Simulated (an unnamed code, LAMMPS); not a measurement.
# Amorphous SiO2 (96 atoms): relaxation and levels of theory

Which bonds does the relaxation leave, and how do the Kohn-Sham gap, forces and pressure change with k-mesh and functional?

Calculated with the unnamed code: Kohn-Sham DFT, PBE, PAW (set soft_2), plane waves; cutoff 420 eV, Γ point, fermi-dirac smearing of 0.025 eV.

**The cell**

Density at the start: 2.30 g/cm³. The cell holds 96 atoms: 32 Si and 64 O. Cell: a = 11.155 Å, b = 11.155 Å, c = 11.155 Å, α = 90.0°, β = 90.0°, γ = 90.0°. 96 atoms (32 Si, 64 O) placed at random at 2.3 g/cm³, melted at 5000 K for 10 ps at fixed volume with the Vashishta potential (Vashishta, Kalia, Rino and Ebbsjo, Phys. Rev. B 41, 12197 (1990)). Quenched from 5000 K to 300 K at 50 K/ps and fixed volume, held 5 ps, then minimised at fixed cell.

The atoms were relaxed with PBE. The walk converged after 19 steps, with a largest force component of 0.0303 eV/Å; it began at an r.m.s. force component of 0.69 eV/Å. The energy fell by 54.7 meV an atom.

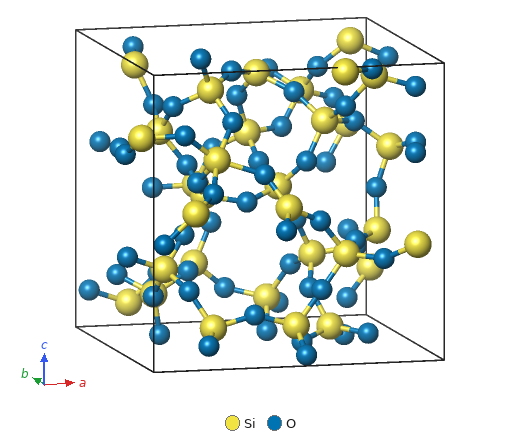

The relaxed cell. Bonds to atoms that aren't drawn are left out. Some periodic images of atoms are drawn too.

The input of the reference single point:

```yaml
crystal:
  lattice:
    - [11.1551, 0.0, 0.0]
    - [0.0, 11.1551, 0.0]
    - [0.0, 0.0, 11.1551]
  atoms:
    - { symbol: Si, position: [0.28129, 0.23638, 0.66622] }
    - { symbol: Si, position: [0.5153, 0.60305, 0.8957] }
    - { symbol: Si, position: [0.66585, 0.02336, 0.98097] }
    - { symbol: Si, position: [0.72559, 0.44205, 0.05847] }
    [... 90 atom lines left out ...]
    - { symbol: O, position: [0.96511, 0.2381, 0.88673] }
    - { symbol: O, position: [0.74309, 0.30979, 0.81873] }
kpoints:
  mp_grid: { grid: [1, 1, 1] }
hamiltonian:
  xc: pbe
scf:
  occupations: { method: fermi_dirac, width: 0.025 }
output:
  forces: true
  stress: true
  populations: true
  dos:
    method: { smearing: { sigma: 0.08 } }
    de: 0.05
    projected: { site_lists: { O: [O], Si: [Si] } }
  eigenvalues: true
  write_density: true
  write_potential: true
  volumetric_format: npy
```

**Bonds after relaxation**

Bonds by pair of elements; cutoffs follow the first minimum of g(r), held within bounds set by covalent radii, and pairs that aren't listed don't count as bonded:

```
pair A-B  cutoff (Å)  bonds  mean length (Å)  spread (Å)  shortest (Å)  B about A  A about B
    O-Si        2.16    128             1.64       0.032          1.55          2          4
```

How many atoms have how many bonded neighbours:

```
element  mean   2  3   4  5
      O     2  64  0   0  0
     Si     4   0  1  30  1
```

**Beside experiment**

**What experiment says.** A silica glass plate was measured by high-energy x-ray diffraction at 20 K and the Si-O distance was taken from the first PDF peak (“Polyhedral units and network connectivity in calcium aluminosilicate glasses from high-energy x-ray diffraction”, 2000, arxiv:cond-mat/0007490): nearest Si–O distance 1.61 Å; number of O about Si 4. The nearest silicon-silicon distance in amorphous silica was obtained by fitting a symmetric peak to the measured radial distribution (as quoted in “New insights into the origin of the first sharp diffraction peak in amorphous silica from an analysis of chemical and radial ordering”, 2024, arxiv:2403.10632): nearest Si–Si distance 3.08 Å; nearest O–O distance 2.63 Å. The mean Si-O-Si angle was obtained by reanalysing earlier high-energy photon diffraction data in combination with published neutron diffraction data on silica glass (“Bond angle distribution in amorphous germania and silica”, 1996, arxiv:chem-ph/9603004): Si–O–Si angle 148.3 °.

Against the measurements quoted at the start:

```
              quantity  measured  this cell  difference                 method of the measurement
 nearest Si–O distance    1.61 Å     1.64 Å      +1.7 %         high-energy XRD, PDF Gaussian fit
nearest Si–Si distance    3.08 Å     3.08 Å      +0.0 %     diffraction, Gaussian radial peak fit
  nearest O–O distance    2.63 Å     2.66 Å      +1.1 %     diffraction, Gaussian radial peak fit
  number of O about Si         4          4      +0.0 %         high-energy XRD, PDF Gaussian fit
         Si–O–Si angle   148.3 °      142 °      -4.5 %  x-ray and neutron diffraction, model fit
```

The cell differs from the measured distances by up to 1.7 %, neighbour counts by up to 0.0 % and angles by up to 4.5 %. Distances of this cell are positions of the first main peak of g(r), or bond means where the peak is narrow; means over all bonds within a cutoff lie farther out for broad shells. The network comes from the model that made the cell; in DFT 0 of its 126 bonded pairs passed out of the cutoffs and 2 came within them. Our coordination numbers hang on a cutoff, and experiments count neighbours in their own ways.

**Levels of theory**

Single points at the relaxed geometry:

| functional | k-mesh | Kohn-Sham gap (eV) | pressure (GPa) | r.m.s. force component (eV/Å) | SCF cycles | time |
| --- | --- | --- | --- | --- | --- | --- |
| PBE | 1×1×1 | 3.891 | -0.25 | 0.007 | 9 | 20 s |
| PBE | 2×2×2 | 3.890 | -0.25 | 0.008 | 9 | 3.2 min |
| HSE06 | 1×1×1 | 5.701 | -5.05 | 0.198 | 15 | 4.5 min |
| r2SCAN | 1×1×1 | 4.540 | -4.93 | 0.167 | 10 | 53 s |
| PBEsol | 1×1×1 | 3.872 | -2.69 | 0.063 | 10 | 20 s |

The gap is that between the highest filled and lowest empty Kohn-Sham level on the run's k-points. Cutoffs: 420 eV for PBE, HSE06 and PBEsol; 500 eV for r2SCAN. Times come from shared hosts and are rough.

**Findings**

By these cutoffs 100 % of O atoms have 2 and 94 % of Si atoms have 4 neighbours. The Kohn-Sham gap is 3.89 eV with PBE on the 1×1×1 mesh and 3.89 eV on 2×2×2. On the 1×1×1 mesh HSE06 changes the gap by +1.81 eV against PBE. Carrying that shift over to the 2×2×2 mesh gives 3.89 + 1.81 = 5.70 eV, an estimate that takes the shift to be alike at all k-points. On the reference's mesh the gap changes with r2SCAN by +0.65 eV and PBEsol by -0.02 eV. Against the reference the pressure changes with HSE06 by -4.8 GPa, r2SCAN by -4.7 GPa and PBEsol by -2.4 GPa; a negative change means a smaller volume than PBE would take. The denser mesh moves the energy by -0.3 meV/atom and the pressure by +0.00 GPa.

Limits: All single points share the geometry relaxed with PBE. The density was set when the cell was made, as one point of a scan, and needn't be that of the real material. One sample; tail or defect levels can set the gap of a disordered cell. The quench rate of 50 K/ps is many orders above laboratory rates, so the cell is likely richer in defects and strain than a real sample. The network of bonds at the start is that of the classical potential that made the cell, and needn't be the one that DFT or experiment would give. In some runs the program notes that the exchange-correlation potential is rough where the density is thin, it cut back its work space to fit the memory limit, the exchange threshold is loose for the stress and the SCF threshold is loose for the stress.

Measured cost of this study's runs, whether or not they are used above (SiO2, 96 atoms), on shared hosts:

| program | run | level | k-mesh | cutoff | hardware | wall time |
| --- | --- | --- | --- | --- | --- | --- |
| unnamed code | SCF | PBE | 1×1×1 | 420 eV | 4 threads of Arm Neoverse V2 | 13 s |
| unnamed code | relaxation of atoms | PBE | 1×1×1 | 420 eV | 4 threads of Arm Neoverse V2 | 2.8 min |
| unnamed code | SCF and DOS | PBE | 1×1×1 | 420 eV | 4 threads of Arm Neoverse V2 | 20 s |
| unnamed code | SCF and DOS | PBE | 2×2×2 | 420 eV | 4 threads of Arm Neoverse V2 | 3.2 min |
| unnamed code | SCF and DOS | HSE06 | 1×1×1 | 420 eV | 4 threads of Arm Neoverse V2 | 4.5 min |
| unnamed code | SCF and DOS | r2SCAN | 1×1×1 | 500 eV | 4 threads of Arm Neoverse V2 | 53 s |
| unnamed code | SCF and DOS | PBEsol | 1×1×1 | 420 eV | 4 threads of Arm Neoverse V2 | 20 s |

[Logs are printed without paths, hosts, clocks, repeated set-up lines and the standing remarks that a program may print on its own settings, such as how far it seeks lower states.]

[Hosts, paths, dates, database ids (printed as entryN), source tags and the programs' standing remarks are cut or masked in the printed files.]
